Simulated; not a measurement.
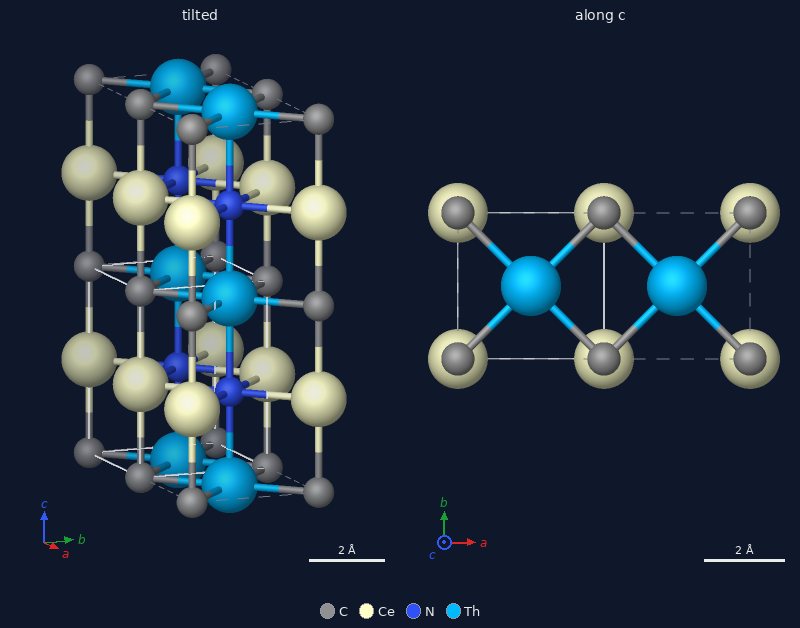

Figure: ball-and-stick view slightly off an axis and along the c axis. The drawing covers 2×1×2 cells, and the solid lines enclose one conventional unit cell. Cell: a = 3.664 Å, b = 3.664 Å, c = 5.103 Å, α = 90.00°, β = 90.00°, γ = 90.00°.

Give a description of the structure.

The material is CeThCN. The structure has P4/mmm (No. 123) symmetry and a primitive tetragonal lattice. Atoms per cell: 4 (1 Ce, 1 Th, 1 C, 1 N). The coordination shell of C holds four Th and two Ce in an octahedral arrangement (about 2.6 Å to Th, 2.6 Å to Ce). The coordination shell of Ce holds four N and two C in an octahedral arrangement (about 2.6 Å to N, 2.6 Å to C). N is linked to four Ce and two Th in an octahedral arrangement (about 2.6 Å to Ce, 2.6 Å to Th). Th sits among four C and two N in an octahedral arrangement (about 2.6 Å to C, 2.6 Å to N). The bonds build a three-dimensional framework.

Starting structure: a structure listed in the Materials Project. The cell was then strained or its atoms displaced on purpose. It was relaxed at fixed volume with DFT PBEsol, scalar-relativistic, plane waves, PAW.

Timing: the PBEsol fixed-volume relaxation behind this (4 atoms in its input) took 20 s of wall time on 4 threads of Arm Neoverse V2. Command: `dft run input.yaml --threads 4 --pin off --max-ram 8192MiB --backend cpu --events-out ev --progress --plain --runs-dir out`. The host was shared with other jobs. The program was a development build.
